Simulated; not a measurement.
# The band structure of La₂O₃ by PBEsol and r²SCAN

La₂O₃, hexagonal, space group P6/mmm (No. 191); a = 6.303 Å and c = 3.252 Å. The same cell and path were run with PBEsol and r²SCAN. Each set has its zero at its own valence-band top.

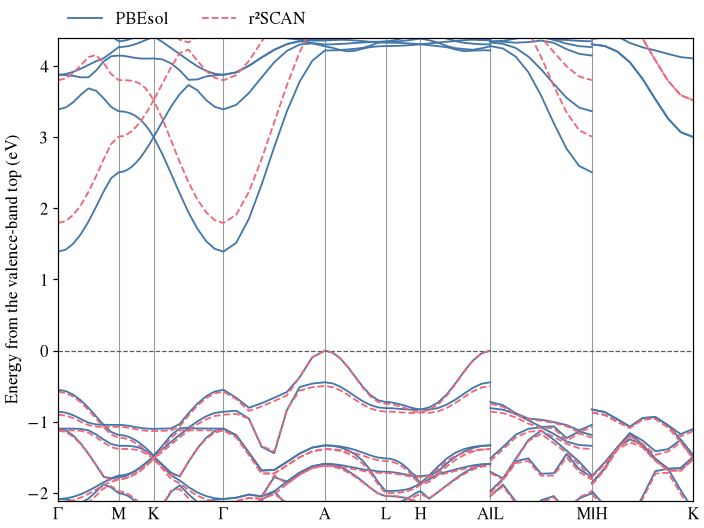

```
functional  gap on the path (eV)  smallest vertical gap (eV)  valence top  conduction bottom
    PBEsol                  1.39                        1.94            A                  Γ
    r²SCAN                  1.79                        2.37            A                  Γ
```

r²SCAN gives the widest gap on this path, 1.79 eV, and PBEsol the narrowest, 1.39 eV: 0.40 eV apart. Both band edges stay at the same points. The structure is taken as given: this run doesn't tell whether it is the form that the compound takes at room conditions.

Unless a measurement is named, the values are calculated.

Wall times of the underlying runs (SCF, dense-mesh levels and bands, from a saved state, La2O3, 5 atoms, k-mesh 6×6×8, cutoff 600 eV), all on 4 threads of Arm Neoverse V2, shared host:

| level | dense mesh | wall time |
| --- | --- | --- |
| PBEsol | 12×12×16 | 12 s |
| r2SCAN | 12×12×14 | 16 s |

Each time is that of one step. Some steps read the files of earlier runs, which need not all be listed here.
